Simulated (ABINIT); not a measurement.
# Geometry relaxation, with input and output: MgSi

MgSi (Cmmm, 2 atoms in the cell), computed with Kohn-Sham DFT of a periodic cell, PBE, JTH PAW PBE v2.0, no spin polarisation (ABINIT 10.8.3).

The structure derives from a Materials Project entry. The geometry was changed: shear strain of 1 %.

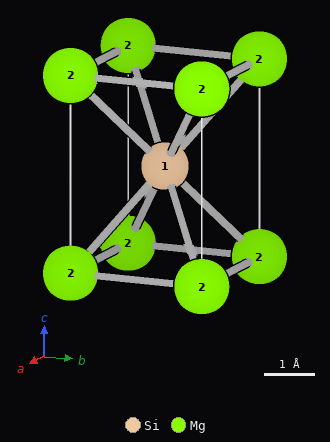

Figure 1. The input geometry (ball-and-stick view of the cell of the calculation, seen slightly off an axis; atoms are numbered from 1 in the order of the input). An atom can appear more than once, as a periodic image.

## Input file
```
# Pseudopotentials
pp_dirpath "./"
pseudos "Si.GGA_PBE-JTH.xml, Mg.GGA_PBE-JTH.xml"

# Structure
acell 3*1.0 Angstrom
rprim
     2.9083940000     0.0145419700     0.0000000000
     0.0145419700     2.9083940000     0.0000000000
     0.0000000000     0.0000000000     4.1034270000
ntypat 2
znucl 14 12
natom 2
typat 1 2
xcart
     1.4614679850     1.4614679850     2.0517135000
     0.0000000000     0.0000000000     0.0000000000 Angstrom
chkprim 0
chksymtnons 0
tolsym 1.0e-6

# Plane-wave basis
ecut 19.0
pawecutdg 38.0
pawxcdev 0

# k points
kptopt 1
ngkpt 7 7 6
nshiftk 1
shiftk 0.0 0.0 0.0

# Exchange and correlation
ixc 11

# Bands and occupations
nband 11
occopt 3
tsmear 0.00183747

# SCF cycle
nstep 100
tolvrs 1.0e-9

# Output
iomode 3
prtwf 0
prtden 0
prteig 0
prtebands 0
enunit 1

# Relaxation
ionmov 2
ntime 60
tolmxf 0.0001
```

Run on 1 thread of Arm Neoverse V1, 24 GiB of memory available, shared host.

Launch command:
```bash
abinit run.abi > log 2>&1
```

## Output
```
.Version 10.8.3 of ABINIT
 Symmetries : space group Cm m m (# 65); Bravais oC (1-face-center ortho.)
================================================================================
 Values of the parameters that define the memory need of the present run
     intxc =       0    ionmov =       2      iscf =      17    lmnmax =       8
     lnmax =       4     mgfft =      32  mpssoang =       2    mqgrid =    3001
     natom =       2  nloc_mem =       2    nspden =       1   nspinor =       1
    nsppol =       1      nsym =       8    n1xccc =       1    ntypat =       2
    occopt =       3   xclevel =       2
       mpw =         938          nfft =       18432          nkpt =          64
 PAW method is used; the additional fine FFT grid is defined by:
   mgfftf=        45    nfftf =     46080
================================================================================
================================================================================

--------------------------------------------------------------------------------
------------- Echo of variables that govern the present computation ------------
--------------------------------------------------------------------------------
 -outvars: echo values of preprocessed input variables --------
            acell      1.8897261259E+00  1.8897261259E+00  1.8897261259E+00 Bohr
              amu      2.80855000E+01  2.43050000E+01
          chkprim           0
      chksymtnons           0
             ecut      1.90000000E+01 Hartree
           enunit           1
           ionmov           2
                       outvar_i_n : Printing only first  50 k-points.
              ixc          11
                       outvar_i_n : Printing only first  50 k-points.
         kptrlatt        7    0    0      0    7    0      0    0    6
          kptrlen      3.84729578E+01
            natom           2
            nband          11
            ngfft          24      24      32
          ngfftdg          32      32      45
             nkpt          64
            nstep         100
             nsym           8
            ntime          60
           ntypat           2
                       prtocc : prtvol=0, do not print more k-points.
           occopt           3
        pawecutdg      3.80000000E+01 Hartree
         pawxcdev           0
           prtden           0
        prtebands           0
           prteig           0
            prtwf           0
            rprim      2.9083940000E+00  1.4541970000E-02  0.0000000000E+00
                       1.4541970000E-02  2.9083940000E+00  0.0000000000E+00
                       0.0000000000E+00  0.0000000000E+00  4.1034270000E+00
          spgroup          65
           tolmxf      1.00000000E-04
           tolsym      1.00000000E-06
           tolvrs      1.00000000E-09
           tsmear      1.83747000E-03 Hartree
            typat      1  2
           useylm           1
                       outvars : Printing only first  50 k-points.
           xangst      1.4614679850E+00  1.4614679850E+00  2.0517135000E+00
                       0.0000000000E+00  0.0000000000E+00  0.0000000000E+00
            xcart      2.7617742334E+00  2.7617742334E+00  3.8771766038E+00
                       0.0000000000E+00  0.0000000000E+00  0.0000000000E+00
             xred      5.0000000000E-01  5.0000000000E-01  5.0000000000E-01
                       0.0000000000E+00  0.0000000000E+00  0.0000000000E+00
            znucl       14.00000   12.00000

================================================================================

 chkinp: Checking input parameters for consistency.

================================================================================
== DATASET  1 ==================================================================

--- !DatasetInfo
iteration_state: {dtset: 1, }
dimensions: {natom: 2, nkpt: 64, mband: 11, nsppol: 1, nspinor: 1, nspden: 1, mpw: 938, }
cutoff_energies: {ecut:  19.0, pawecutdg:  38.0, }
electrons: {nelect:   1.40000000E+01, charge:   0.00000000E+00, occopt:   3.00000000E+00, tsmear:   1.83747000E-03, }
meta: {optdriver: 0, ionmov: 2, optcell: 0, iscf: 17, paral_kgb: 0, }
...

 Exchange-correlation functional for the present dataset will be:
  GGA: Perdew-Burke-Ernzerhof functional - ixc=11
  J.P.Perdew, K.Burke, M.Ernzerhof, PRL 77, 3865 (1996)

 Real(R)+Recip(G) space primitive vectors, cartesian coordinates (Bohr,Bohr^-1):
 R(1)=  5.4960681  0.0274803  0.0000000  G(1)=  0.1819528 -0.0009098  0.0000000
 R(2)=  0.0274803  5.4960681  0.0000000  G(2)= -0.0009098  0.1819528  0.0000000
 R(3)=  0.0000000  0.0000000  7.7543532  G(3)=  0.0000000  0.0000000  0.1289598
 Unit cell volume ucvol=  2.3422807E+02 bohr^3
 Angles (23,13,12)=  9.00000000E+01  9.00000000E+01  8.94270470E+01 degrees

 Coarse grid specifications (used for wave-functions):

 getcut: wavevector=  0.0000  0.0000  0.0000  ngfft=  24  24  32
         ecut(hartree)=     19.000   => boxcut(ratio)=   2.10311

 Fine grid specifications (used for densities):

 getcut: wavevector=  0.0000  0.0000  0.0000  ngfft=  32  32  45
         ecut(hartree)=     38.000   => boxcut(ratio)=   2.04480

--- Pseudopotential description ------------------------------------------------
- pspini: atom type   1  psp file is ./Si.GGA_PBE-JTH.xml
 Pseudopotential format is: paw10
 basis_size (lnmax)=  4 (lmn_size=  8), orbitals=   0   0   1   1
 Spheres core radius: rc_sph= 1.90944987
 Shapefunction is BESSEL type: shapef(r,l)=aa(1,l)*jl(q(1,l)*r)+aa(2,l)*jl(q(2,l)*r)
 Radius for shape functions =  1.60149249
 Compensation charge density is not taken into account in XC energy/potential

- pspini: atom type   2  psp file is ./Mg.GGA_PBE-JTH.xml
 Pseudopotential format is: paw10
 basis_size (lnmax)=  4 (lmn_size=  8), orbitals=   0   0   1   1
 Spheres core radius: rc_sph= 1.90157919
 Shapefunction is SIN type: shapef(r)=[sin(pi*r/rshp)/(pi*r/rshp)]**2
 Radius for shape functions =  1.70710089
 Compensation charge density is not taken into account in XC energy/potential

   2.28650941E+02                                ecore*ucvol(ha*bohr**3)
--------------------------------------------------------------------------------

================================================================================

=== [ionmov= 2] Broyden-Fletcher-Goldfarb-Shanno method (forces)
================================================================================

--- Iteration: ( 1/60) Internal Cycle: (1/1)
--------------------------------------------------------------------------------

---SELF-CONSISTENT-FIELD CONVERGENCE--------------------------------------------

--- !BeginCycle
iteration_state: {dtset: 1, itime: 1, icycle: 1, }
solver: {iscf: 17, nstep: 100, nline: 4, wfoptalg: 10, }
tolerances: {tolvrs: 1.00E-09, }
...

     iter   Etot(hartree)      deltaE(h)  residm     nres2
 ETOT  1  -66.182820273273    -6.618E+01 9.771E+00 1.691E+00
 ETOT  2  -67.562684005236    -1.380E+00 2.632E-02 6.683E-01
 ETOT  3  -67.555059701355     7.624E-03 9.340E-03 1.200E-01
 ETOT  4  -67.554498537288     5.612E-04 2.273E-03 8.595E-03
 ETOT  5  -67.554784632928    -2.861E-04 6.834E-04 3.364E-04
 ETOT  6  -67.554862798858    -7.817E-05 4.267E-04 7.025E-05
 ETOT  7  -67.554896160444    -3.336E-05 1.028E-04 3.051E-06
 ETOT  8  -67.554913305300    -1.714E-05 7.476E-05 2.911E-07
 ETOT  9  -67.554923219656    -9.914E-06 4.193E-05 7.383E-07
 ETOT 10  -67.554929120476    -5.901E-06 3.057E-05 1.977E-07
 ETOT 11  -67.554932714572    -3.594E-06 1.717E-05 2.877E-07
 ETOT 12  -67.554934938195    -2.224E-06 1.242E-05 3.222E-08
 ETOT 13  -67.554936333750    -1.396E-06 1.149E-05 6.696E-08
 ETOT 14  -67.554937221082    -8.873E-07 8.492E-06 1.349E-08
 ETOT 15  -67.554937791828    -5.707E-07 7.525E-06 1.700E-08
 ETOT 16  -67.554938162470    -3.706E-07 5.705E-06 1.416E-08
 ETOT 17  -67.554938405649    -2.432E-07 4.857E-06 1.955E-08
 ETOT 18  -67.554938566039    -1.604E-07 3.789E-06 3.104E-08
 ETOT 19  -67.554938672744    -1.067E-07 3.114E-06 7.003E-09
 ETOT 20  -67.554938744237    -7.149E-08 2.499E-06 3.209E-08
 ETOT 21  -67.554938792419    -4.818E-08 1.983E-06 1.297E-08
 ETOT 22  -67.554938825099    -3.268E-08 1.640E-06 3.238E-08
 ETOT 23  -67.554938847351    -2.225E-08 1.258E-06 1.649E-08
 ETOT 24  -67.554938862616    -1.526E-08 1.074E-06 2.705E-08
 ETOT 25  -67.554938873044    -1.043E-08 7.959E-07 1.676E-08
 ETOT 26  -67.554938880184    -7.140E-09 7.020E-07 2.733E-08
 ETOT 27  -67.554938885169    -4.984E-09 5.034E-07 2.074E-08
 ETOT 28  -67.554938888645    -3.477E-09 4.583E-07 2.630E-08
 ETOT 29  -67.554938891036    -2.390E-09 3.177E-07 2.160E-08
 ETOT 30  -67.554938892694    -1.658E-09 2.991E-07 2.646E-08
 ETOT 31  -67.554938893861    -1.167E-09 2.005E-07 2.289E-08
 ETOT 32  -67.554938894668    -8.076E-10 1.951E-07 2.780E-08
 ETOT 33  -67.554938895228    -5.596E-10 1.265E-07 2.939E-08
 ETOT 34  -67.554938895628    -4.002E-10 1.273E-07 3.186E-08
 ETOT 35  -67.554938895912    -2.834E-10 7.979E-08 2.882E-08
 ETOT 36  -67.554938896112    -2.001E-10 8.299E-08 3.152E-08
 ETOT 37  -67.554938896242    -1.301E-10 5.030E-08 3.526E-08
 ETOT 38  -67.554938896345    -1.027E-10 5.413E-08 3.714E-08
 ETOT 39  -67.554938896416    -7.152E-11 3.419E-08 3.638E-08
 ETOT 40  -67.554938896468    -5.191E-11 3.530E-08 3.508E-08
 ETOT 41  -67.554938896494    -2.558E-11 2.840E-08 4.230E-08
 ETOT 42  -67.554938896548    -5.458E-11 2.303E-08 3.482E-11

 At SCF step   42       nres2   =  3.48E-11 < tolvrs=  1.00E-09 =>converged.

 Cartesian components of stress tensor (hartree/bohr^3)
  sigma(1 1)=  3.67455247E-05  sigma(3 2)=  0.00000000E+00
  sigma(2 2)=  3.67455247E-05  sigma(3 1)=  0.00000000E+00
  sigma(3 3)= -1.54160531E-05  sigma(2 1)=  8.10789295E-06

--- !ResultsGS
iteration_state: {dtset: 1, itime: 1, icycle: 1, }
comment   : Summary of ground state results
lattice_vectors:
- [  5.4960681,   0.0274803,   0.0000000, ]
- [  0.0274803,   5.4960681,   0.0000000, ]
- [  0.0000000,   0.0000000,   7.7543532, ]
lattice_lengths: [   5.49614,    5.49614,    7.75435, ]
lattice_angles: [ 90.000,  90.000,  89.427, ] # degrees, (23, 13, 12)
lattice_volume:   2.3422807E+02
convergence: {deltae: -5.458E-11, res2:  3.482E-11, residm:  2.303E-08, diffor: null, }
etotal    :  -6.75549389E+01
entropy   :   0.00000000E+00
fermie    :   2.56262226E-01
cartesian_stress_tensor: # hartree/bohr^3
- [  3.67455247E-05,   8.10789295E-06,   0.00000000E+00, ]
- [  8.10789295E-06,   3.67455247E-05,   0.00000000E+00, ]
- [  0.00000000E+00,   0.00000000E+00,  -1.54160531E-05, ]
pressure_GPa:  -5.6954E-01
xred      :
- [  5.0000E-01,   5.0000E-01,   5.0000E-01, Si]
- [  0.0000E+00,   0.0000E+00,   0.0000E+00, Mg]
cartesian_forces: # hartree/bohr
- [ -0.00000000E+00,  -0.00000000E+00,  -0.00000000E+00, ]
- [ -0.00000000E+00,  -0.00000000E+00,  -0.00000000E+00, ]
force_length_stats: {min:   0.00000000E+00, max:   0.00000000E+00, mean:   0.00000000E+00, }
...

 Integrated electronic density in atomic spheres:
 ------------------------------------------------
 Atom  Sphere_radius  Integrated_density
    1        1.90945          1.43818450
    2        1.90158          8.23485907

---OUTPUT-----------------------------------------------------------------------

 Cartesian coordinates (xcart) [bohr]
  2.76177423343230E+00  2.76177423343230E+00  3.87717660382770E+00
  0.00000000000000E+00  0.00000000000000E+00  0.00000000000000E+00
 Reduced coordinates (xred)
  5.00000000000000E-01  5.00000000000000E-01  5.00000000000000E-01
  0.00000000000000E+00  0.00000000000000E+00  0.00000000000000E+00
 Cartesian forces (fcart) [Ha/bohr]; max,rms= 0.00000E+00 0.00000E+00 (free atoms)
 -0.00000000000000E+00 -0.00000000000000E+00 -0.00000000000000E+00
 -0.00000000000000E+00 -0.00000000000000E+00 -0.00000000000000E+00
 Gradient of E wrt nuclear positions in reduced coordinates (gred)
  0.00000000000000E+00  0.00000000000000E+00  0.00000000000000E+00
  0.00000000000000E+00  0.00000000000000E+00  0.00000000000000E+00
 Total energy (etotal) [Ha]= -6.75549388965482E+01

 At Broyd/MD step   1, gradients are converged :
  max grad (force/stress) = 0.0000E+00 < tolmxf= 1.0000E-04 ha/bohr (free atoms)

================================================================================

 ----iterations are completed or convergence reached----

 Mean square residual over all n,k,spin=   76.244E-12; max=  23.034E-09
 reduced coordinates (array xred) for    2 atoms
       0.500000000000      0.500000000000      0.500000000000
       0.000000000000      0.000000000000      0.000000000000
 rms dE/dt=  0.0000E+00; max dE/dt=  0.0000E+00; dE/dt below (all hartree)
    1       0.000000000000      0.000000000000      0.000000000000
    2       0.000000000000      0.000000000000      0.000000000000

 cartesian coordinates (angstrom) at end:
    1      1.46146798500000     1.46146798500000     2.05171350000000
    2      0.00000000000000     0.00000000000000     0.00000000000000

 cartesian forces (hartree/bohr) at end:
    1     -0.00000000000000    -0.00000000000000    -0.00000000000000
    2     -0.00000000000000    -0.00000000000000    -0.00000000000000
 frms,max,avg= 0.0000000E+00 0.0000000E+00   0.000E+00  0.000E+00  0.000E+00 h/b

 cartesian forces (eV/Angstrom) at end:
    1     -0.00000000000000    -0.00000000000000    -0.00000000000000
    2     -0.00000000000000    -0.00000000000000    -0.00000000000000
 frms,max,avg= 0.0000000E+00 0.0000000E+00   0.000E+00  0.000E+00  0.000E+00 e/A
 length scales=  1.889726125908  1.889726125908  1.889726125908 bohr
              =  1.000000000000  1.000000000000  1.000000000000 angstroms
 Fermi (or HOMO) energy (eV) =   6.97325   Average Vxc (eV)=  -9.81923
 Eigenvalues (   eV  ) for nkpt=  64  k points:
 kpt#   1, nband= 11, wtk=  0.00340, kpt=  0.0000  0.0000  0.0000 (reduced coord)
 -69.16062  -35.90058  -35.89923  -35.89826   -4.31866    4.11721    5.98957   11.24522
  11.31006   12.43686   15.33150
 prteigrs : prtvol=0 or 1, do not print more k-points.

--- !EnergyTerms
iteration_state     : {dtset: 1, itime: 1, icycle: 1, }
comment             : Components of total free energy in Hartree
kinetic             :  4.95411141731063E+00
hartree             :  1.61874180469323E+01
xc                  : -3.59598700906278E+00
Ewald energy        : -3.15447293398448E+01
psp_core            :  9.76189330421461E-01
local_psp           : -4.72074479601819E+01
PAW spherical_terms : -7.32432482651907E+00
internal            : -6.75547703409442E+01
'-kT*entropy'       : -1.69975226367677E-04
total_energy        : -6.75549403161705E+01
total_energy_eV     : -1.83826357376751E+03
...

--- !EnergyTermsDC
iteration_state     : {dtset: 1, itime: 1, icycle: 1, }
comment             : '"Double-counting" decomposition of free energy'
band_energy         : -1.24871562329255E+01
Ewald energy        : -3.15447293398448E+01
psp_core            :  9.76189330421461E-01
xc_dc               : -1.65168495080616E+01
PAW spherical_terms : -7.98222317091142E+00
internal            : -6.75547689213219E+01
'-kT*entropy'       : -1.69975226367677E-04
total_energy_dc     : -6.75549388965482E+01
total_energy_dc_eV  : -1.83826353513762E+03
...

--- !EnergyTermsWithPAWCore
iteration_state     : {dtset: 1, itime: 1, icycle: 1, }
comment             : 'Components of total free energy, including PAW core contributions'
Total energy        : -4.90363599226934E+02
Total energy DC     : -4.90363597807311E+02
Total energy (eV)   : -1.33434732995335E+04
Total energy DC (eV): -1.33434732609036E+04
...

 Cartesian components of stress tensor (hartree/bohr^3)
  sigma(1 1)=  3.67455247E-05  sigma(3 2)=  0.00000000E+00
  sigma(2 2)=  3.67455247E-05  sigma(3 1)=  0.00000000E+00
  sigma(3 3)= -1.54160531E-05  sigma(2 1)=  8.10789295E-06

-Cartesian components of stress tensor (GPa)         [Pressure= -5.6954E-01 GPa]
- sigma(1 1)=  1.08109066E+00  sigma(3 2)=  0.00000000E+00
- sigma(2 2)=  1.08109066E+00  sigma(3 1)=  0.00000000E+00
- sigma(3 3)= -4.53555940E-01  sigma(2 1)=  2.38542446E-01

== END DATASET(S) ==============================================================
================================================================================

 -outvars: echo values of variables after computation  --------
            acell      1.8897261259E+00  1.8897261259E+00  1.8897261259E+00 Bohr
           etotal     -6.7554938897E+01
            fcart     -0.0000000000E+00 -0.0000000000E+00 -0.0000000000E+00
                      -0.0000000000E+00 -0.0000000000E+00 -0.0000000000E+00
            rprim      2.9083940000E+00  1.4541970000E-02  0.0000000000E+00
                       1.4541970000E-02  2.9083940000E+00  0.0000000000E+00
                       0.0000000000E+00  0.0000000000E+00  4.1034270000E+00
           strten      3.6745524685E-05  3.6745524685E-05 -1.5416053074E-05
                       0.0000000000E+00  0.0000000000E+00  8.1078929456E-06
           xangst      1.4614679850E+00  1.4614679850E+00  2.0517135000E+00
                       0.0000000000E+00  0.0000000000E+00  0.0000000000E+00
             xred      5.0000000000E-01  5.0000000000E-01  5.0000000000E-01
                       0.0000000000E+00  0.0000000000E+00  0.0000000000E+00
 Calculation completed.
```

## Results in brief

```csv
quantity,value
outcome,converged
space group (tolerance 0.01 Å),Cmmm (65)
electrons treated,14
free energy,−1838.2635 eV
Fermi energy,6.973 eV
gap on the k-point mesh,none (metallic)
pressure,−0.57 GPa
final volume,34.71 Å³
largest force (length of the vector),under 0.001 eV/Å
wall time,57 s
peak memory,0.1 GiB
```
